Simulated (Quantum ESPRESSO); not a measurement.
# Grüneisen parameters and expansion of ZnSe (F-43m)

Which modes of ZnSe drive its thermal expansion?

Method: DFT LDA, scalar-relativistic, plane waves, GBRV ultrasoft pseudopotentials, in Quantum ESPRESSO 7.5.

**What experiment says.**

For ZnSe, zincblende (pure ZnSe, earlier work), “Phonon-based partition of (ZnSe-like) semiconductor mixed crystals on approach to their pressure-induced structural transition” (2020, arxiv:2008.07187) quotes earlier work: Raman mode (TO) about 207 cm⁻¹ [Literature Raman frequency quoted as a normalising parameter in the cross-section model].

### Step 1. Starting point

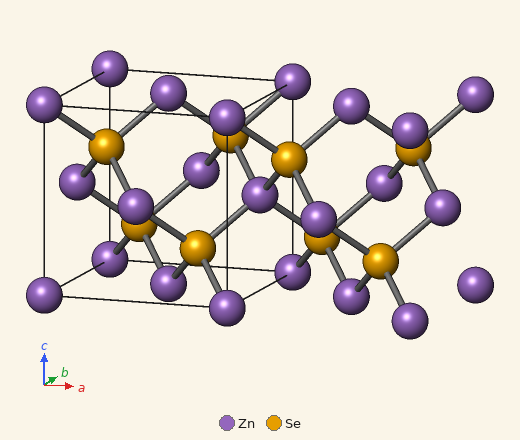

The starting structure, seen slightly off an axis (zinc purple, selenium orange). 2×1×1 cells are drawn. This picture shows the conventional cell, with its axes. Bonds to atoms that aren't drawn are left out. Some periodic images of atoms are drawn too.

### Step 2. A first coarse run

A cheap single point shows whether the cell is a metal or an insulator and how far it is from rest; that sets the k-mesh and the occupations of what follows.

Contents of probe.in:

```
&CONTROL
  calculation = 'scf'
  prefix      = 'x'
  outdir      = './tmp'
  pseudo_dir  = './pseudo'
  tprnfor     = .true.
  tstress     = .true.
  verbosity   = 'high'
/
&SYSTEM
  ibrav       = 0
  nat         = 2
  ntyp        = 2
  ecutwfc     = 45.0
  ecutrho     = 270.0
  occupations = 'smearing'
  smearing    = 'gaussian'
  degauss     = 0.01
/
&ELECTRONS
  conv_thr         = 1.0d-07
  mixing_beta      = 0.7
  electron_maxstep = 100
/
ATOMIC_SPECIES
 Zn     65.3800  Zn.upf
 Se     78.9710  Se.upf
CELL_PARAMETERS angstrom
     0.000000000    2.833800000    2.833800000
     2.833800000    0.000000000    2.833800000
     2.833800000    2.833800000    0.000000000
ATOMIC_POSITIONS crystal
 Zn     0.000000000   0.000000000   0.000000000
 Se     0.250000000   0.250000000   0.250000000
K_POINTS automatic
 6 6 6 0 0 0
```

Launch:

```console
$ OMP_NUM_THREADS=1 mpirun -n 8 pw.x -nk 8 -in probe.in > probe.out
```

What it wrote:

```text
Program PWSCF v.7.5

     This program is part of the open-source Quantum ESPRESSO suite
     for quantum simulation of materials; please cite
         "P. Giannozzi et al., J. Phys.:Condens. Matter 21 395502 (2009);
         "P. Giannozzi et al., J. Phys.:Condens. Matter 29 465901 (2017);
         "P. Giannozzi et al., J. Chem. Phys. 152 154105 (2020);
     in publications or presentations arising from this work. More details at

     Message from routine setup:
     using ibrav=0 with symmetry is DISCOURAGED, use correct ibrav instead

     G-vector sticks info
     --------------------
     sticks:   dense  smooth     PW     G-vecs:    dense   smooth      PW
     Sum        1069     721    211                23049    12507    2109

     Using Slab Decomposition

     bravais-lattice index     =            0
     lattice parameter (alat)  =       7.5733  a.u.
     unit-cell volume          =     307.1384 (a.u.)^3
     number of atoms/cell      =            2
     number of atomic types    =            2
     number of electrons       =        26.00
     number of Kohn-Sham states=           17
     kinetic-energy cutoff     =      45.0000  Ry
     charge density cutoff     =     270.0000  Ry
     scf convergence threshold =      1.0E-07
     mixing beta               =       0.7000
     number of iterations used =            8  plain     mixing
     Exchange-correlation= SLA  PZ   NOGX NOGC
                           (   1   1   0   0   0   0   0)

     celldm(1)=   7.573263  celldm(2)=   0.000000  celldm(3)=   0.000000
     celldm(4)=   0.000000  celldm(5)=   0.000000  celldm(6)=   0.000000

     crystal axes: (cart. coord. in units of alat)
               a(1) = (   0.000000   0.707107   0.707107 )
               a(2) = (   0.707107   0.000000   0.707107 )
               a(3) = (   0.707107   0.707107   0.000000 )

     reciprocal axes: (cart. coord. in units 2 pi/alat)
               b(1) = ( -0.707107  0.707107  0.707107 )
               b(2) = (  0.707107 -0.707107  0.707107 )
               b(3) = (  0.707107  0.707107 -0.707107 )

     PseudoPot. # 1 for Zn read from file:
     ./pseudo/Zn.upf
     Pseudo is Ultrasoft, Zval = 20.0
     Using radial grid of  943 points,  6 beta functions with:
                l(1) =   0
                l(2) =   0
                l(3) =   1
                l(4) =   1
                l(5) =   2
                l(6) =   2
     Q(r) pseudized with  8 coefficients,  rinner =    1.100   1.100   1.100
                                                       1.100   1.100

     PseudoPot. # 2 for Se read from file:
     ./pseudo/Se.upf
     Pseudo is Ultrasoft + core correction, Zval =  6.0
     Using radial grid of  877 points,  6 beta functions with:
                l(1) =   0
                l(2) =   0
                l(3) =   1
                l(4) =   1
                l(5) =   2
                l(6) =   2
     Q(r) pseudized with  8 coefficients,  rinner =    1.300   1.300   1.300
                                                       1.300   1.300

     atomic species   valence    mass     pseudopotential
     Zn               20.00    65.38000     Zn( 1.00)
     Se                6.00    78.97100     Se( 1.00)

     24 Sym. Ops. (no inversion) found

                                    s                        frac. trans.

      isym =  1     identity

 cryst.   s( 1) = (     1          0          0      )
                  (     0          1          0      )
                  (     0          0          1      )

 cart.    s( 1) = (  1.0000000 -0.0000000  0.0000000 )
                  ( -0.0000000  1.0000000  0.0000000 )
                  ( -0.0000000  0.0000000  1.0000000 )

      isym =  2     180 deg rotation - cart. axis [0,0,1]

 cryst.   s( 2) = (     0          1         -1      )
                  (     1          0         -1      )
                  (     0          0         -1      )

 cart.    s( 2) = ( -1.0000000  0.0000000  0.0000000 )
                  (  0.0000000 -1.0000000  0.0000000 )
                  (  0.0000000 -0.0000000  1.0000000 )

      isym =  3     180 deg rotation - cart. axis [0,1,0]

 cryst.   s( 3) = (     0         -1          1      )
                  (     0         -1          0      )
                  (     1         -1          0      )

 cart.    s( 3) = ( -1.0000000 -0.0000000 -0.0000000 )
                  (  0.0000000  1.0000000 -0.0000000 )
                  (  0.0000000  0.0000000 -1.0000000 )

      isym =  4     180 deg rotation - cart. axis [1,0,0]

 cryst.   s( 4) = (    -1          0          0      )
                  (    -1          0          1      )
                  (    -1          1          0      )

 cart.    s( 4) = (  1.0000000  0.0000000 -0.0000000 )
                  ( -0.0000000 -1.0000000 -0.0000000 )
                  ( -0.0000000 -0.0000000 -1.0000000 )

      isym =  5     120 deg rotation - cart. axis [-1,-1,-1]

 cryst.   s( 5) = (     0          0          1      )
[...]
cart.    s( 5) = (  0.0000000  1.0000000 -0.0000000 )
[...]
isym =  6     120 deg rotation - cart. axis [-1,1,1]

 cryst.   s( 6) = (     1         -1          0      )
[...]
cart.    s( 6) = ( -0.0000000 -1.0000000 -0.0000000 )
[...]
isym =  7     120 deg rotation - cart. axis [1,1,-1]

 cryst.   s( 7) = (    -1          1          0      )
[...]
cart.    s( 7) = ( -0.0000000  1.0000000  0.0000000 )
[...]
isym =  8     120 deg rotation - cart. axis [1,-1,1]

 cryst.   s( 8) = (     0          0         -1      )
[...]
cart.    s( 8) = (  0.0000000 -1.0000000  0.0000000 )
[...]
isym =  9     120 deg rotation - cart. axis [1,1,1]

 cryst.   s( 9) = (     0          1          0      )
[...]
cart.    s( 9) = ( -0.0000000  0.0000000  1.0000000 )
[...]
isym = 10     120 deg rotation - cart. axis [-1,1,-1]

 cryst.   s(10) = (    -1          0          1      )
[...]
cart.    s(10) = (  0.0000000 -0.0000000  1.0000000 )
[...]
isym = 11     120 deg rotation - cart. axis [1,-1,-1]

 cryst.   s(11) = (     1          0         -1      )
[...]
cart.    s(11) = (  0.0000000  0.0000000 -1.0000000 )
[...]
isym = 12     120 deg rotation - cart. axis [-1,-1,1]

 cryst.   s(12) = (     0         -1          0      )
[...]
cart.    s(12) = ( -0.0000000 -0.0000000 -1.0000000 )
[...]
1.0000   1.0000   1.0000   1.0000   1.0000   0.0000   0.0000   0.0000
     0.0000

          k = 0.2357 0.2357-0.2357 (  1561 PWs)   bands (ev):

  -118.4257 -73.0571 -73.0569 -73.0569  -6.7215  -0.5539  -0.5539  -0.4546
    -0.2556  -0.2556   1.8985   5.3477   5.3477   8.5153  12.4175  12.4175
    13.4105

     occupation numbers
     1.0000   1.0000   1.0000   1.0000   1.0000   1.0000   1.0000   1.0000
     1.0000   1.0000   1.0000   1.0000   1.0000   0.0000   0.0000   0.0000
     0.0000

          k =-0.3536-0.3536 0.3536 (  1568 PWs)   bands (ev):

  -118.4257 -73.0571 -73.0570 -73.0570  -6.4968  -0.5381  -0.5381  -0.2439
    -0.2439  -0.1053   0.7349   5.1588   5.1588   8.3779  12.3248  12.3248
    14.3738

     occupation numbers
     1.0000   1.0000   1.0000   1.0000   1.0000   1.0000   1.0000   1.0000
     1.0000   1.0000   1.0000   1.0000   1.0000   0.0000   0.0000   0.0000
     0.0000

          k = 0.2357 0.0000-0.0000 (  1551 PWs)   bands (ev):

[...]
12.8585

     occupation numbers
[...]
0.0000

          k = 0.3536 0.1179-0.1179 (  1560 PWs)   bands (ev):

[...]
13.5134

     occupation numbers
[...]
0.0000

          k =-0.2357-0.4714 0.4714 (  1567 PWs)   bands (ev):

[...]
13.8723

     occupation numbers
[...]
0.0000

          k =-0.1179-0.3536 0.3536 (  1569 PWs)   bands (ev):

[...]
13.5574

     occupation numbers
[...]
0.0000

          k = 0.0000-0.2357 0.2357 (  1558 PWs)   bands (ev):

[...]
occupation numbers
[...]
k = 0.4714 0.0000-0.0000 (  1580 PWs)   bands (ev):

[...]
occupation numbers
[...]
k =-0.1179-0.5893 0.5893 (  1582 PWs)   bands (ev):

[...]
occupation numbers
[...]
k =-0.0000-0.4714 0.4714 (  1568 PWs)   bands (ev):

[...]
occupation numbers
[...]
k =-0.7071 0.0000 0.0000 (  1588 PWs)   bands (ev):

[...]
17.1167

     occupation numbers
[...]
0.0000

          k =-0.2357-0.4714 0.7071 (  1564 PWs)   bands (ev):

[...]
15.0257

     occupation numbers
[...]
0.0000

          k =-0.1179-0.3536 0.5893 (  1566 PWs)   bands (ev):

  -118.4257 -73.0571 -73.0570 -73.0569  -6.2950  -0.5126  -0.4602  -0.2987
    -0.2675  -0.0187   1.2200   3.1512   4.1299  10.6818  11.4442  13.0249
    14.8727

     occupation numbers
     1.0000   1.0000   1.0000   1.0000   1.0000   1.0000   1.0000   1.0000
     1.0000   1.0000   1.0000   1.0000   1.0000   0.0000   0.0000   0.0000
     0.0000

          k =-0.7071 0.2357 0.0000 (  1578 PWs)   bands (ev):

  -118.4257 -73.0571 -73.0571 -73.0570  -6.2239  -0.5262  -0.4138  -0.3408
    -0.2477   0.0078   1.2537   3.3721   3.4445  10.3469  10.7161  14.1474
    14.4841

     occupation numbers
     1.0000   1.0000   1.0000   1.0000   1.0000   1.0000   1.0000   1.0000
     1.0000   1.0000   1.0000   1.0000   1.0000   0.0000   0.0000   0.0000
     0.0000

     the Fermi energy is     6.5573 ev

!    total energy              =    -504.52403001 Ry
     estimated scf accuracy    <       0.00000002 Ry
     smearing contrib. (-TS)   =      -0.00000000 Ry
     internal energy E=F+TS    =    -504.52403001 Ry

     The total energy is F=E-TS. E is the sum of the following terms:
     one-electron contribution =    -469.97346078 Ry
     hartree contribution      =     240.90984159 Ry
     xc contribution           =     -70.84592314 Ry
     ewald contribution        =    -204.61448768 Ry

     convergence has been achieved in   6 iterations

     Forces acting on atoms (cartesian axes, Ry/au):

     atom    1 type  1   force =     0.00000000    0.00000000    0.00000000
     atom    2 type  2   force =     0.00000000    0.00000000    0.00000000
     The non-local contrib.  to forces
     atom    1 type  1   force =    -0.00000000   -0.00000000    0.00000000
     atom    2 type  2   force =    -0.00000000   -0.00000000    0.00000000
     The ionic contribution  to forces
     atom    1 type  1   force =     0.00000000    0.00000000    0.00000000
     atom    2 type  2   force =     0.00000000    0.00000000   -0.00000000
     The local contribution  to forces
     atom    1 type  1   force =     0.00000000    0.00000000    0.00000000
     atom    2 type  2   force =     0.00000000    0.00000000    0.00000000
     The core correction contribution to forces
     atom    1 type  1   force =     0.00000000    0.00000000    0.00000000
     atom    2 type  2   force =     0.00000000   -0.00000000    0.00000000
     The Hubbard contrib.    to forces
     atom    1 type  1   force =     0.00000000    0.00000000    0.00000000
     atom    2 type  2   force =     0.00000000    0.00000000    0.00000000
     The SCF correction term to forces
     atom    1 type  1   force =     0.00000000    0.00000000    0.00000000
     atom    2 type  2   force =    -0.00000000   -0.00000000   -0.00000000

     Total force =     0.000000     Total SCF correction =     0.000000

     Computing stress (Cartesian axis) and pressure

          total   stress  (Ry/bohr**3)                   (kbar)     P=      -33.39
  -0.00022697   0.00000000  -0.00000000          -33.39        0.00       -0.00
   0.00000000  -0.00022697   0.00000000            0.00      -33.39        0.00
  -0.00000000   0.00000000  -0.00022697           -0.00        0.00      -33.39

     kinetic stress (kbar)  14924.32     -0.00      0.00
                               -0.00  14924.32     -0.00
                                0.00     -0.00  14924.32

     local   stress (kbar) -14744.53      0.00      0.00
                                0.00 -14744.53      0.00
                                0.00      0.00 -14744.53

     nonloc. stress (kbar)   1367.16     -0.00      0.00
                               -0.00   1367.16      0.00
                                0.00      0.00   1367.16

     hartree stress (kbar)  38461.55     -0.00     -0.00
                               -0.00  38461.55      0.00
                               -0.00      0.00  38461.55

     exc-cor stress (kbar)   4640.18      0.00      0.00
                                0.00   4640.18      0.00
                                0.00      0.00   4640.18

     corecor stress (kbar) -12015.11      0.00      0.00
                                0.00 -12015.11      0.00
                                0.00      0.00 -12015.11

     ewald   stress (kbar) -32666.95      0.00      0.00
                                0.00 -32666.95      0.00
                                0.00      0.00 -32666.95

     hubbard stress (kbar)      0.00      0.00      0.00
                                0.00      0.00      0.00
                                0.00      0.00      0.00

     DFT-D   stress (kbar)      0.00      0.00      0.00
[...]
XDM     stress (kbar)      0.00      0.00      0.00
[...]
dft-nl  stress (kbar)      0.00      0.00      0.00
                                0.00      0.00      0.00
                                0.00      0.00      0.00

     TS-vdW  stress (kbar)      0.00      0.00      0.00
                                0.00      0.00      0.00
                                0.00      0.00      0.00

     MDB     stress (kbar)      0.00      0.00      0.00
                                0.00      0.00      0.00
                                0.00      0.00      0.00

     3D-RISM stress (kbar)      0.00      0.00      0.00
                                0.00      0.00      0.00
                                0.00      0.00      0.00

     Writing all to output data dir ./tmp/x.save/ :
     XML data file, charge density, pseudopotentials, collected wavefunctions

   JOB DONE.
```

The job ended after 2.5 s (8 MPI ranks of Arm Neoverse V1, shared host; 20 s of CPU time).

Numbers from this step:

```yaml
volume_per_atom: 22.76 Å³
pressure: -3.339 GPa
gap_on_the_k_mesh: 1.021 eV
```

The start is under -3.3 GPa at this level and looks like an insulator or semiconductor on this mesh.

(Continued in part 2 of 8.)

[Logs are printed without paths, hosts, clocks, repeated set-up lines and the standing remarks that a program may print on its own settings, such as how far it seeks lower states.]

[Hosts, paths, dates, database ids (printed as entryN), source tags and the programs' standing remarks are cut or masked in the printed files.]

[A step with changed settings may run another functional than the one named; its input shows which.]

[Pressures of single members of a volume series are the stress at the run's cutoff; with an incomplete basis they can lie off −dE/dV of the same runs, and they are not shown converged.]
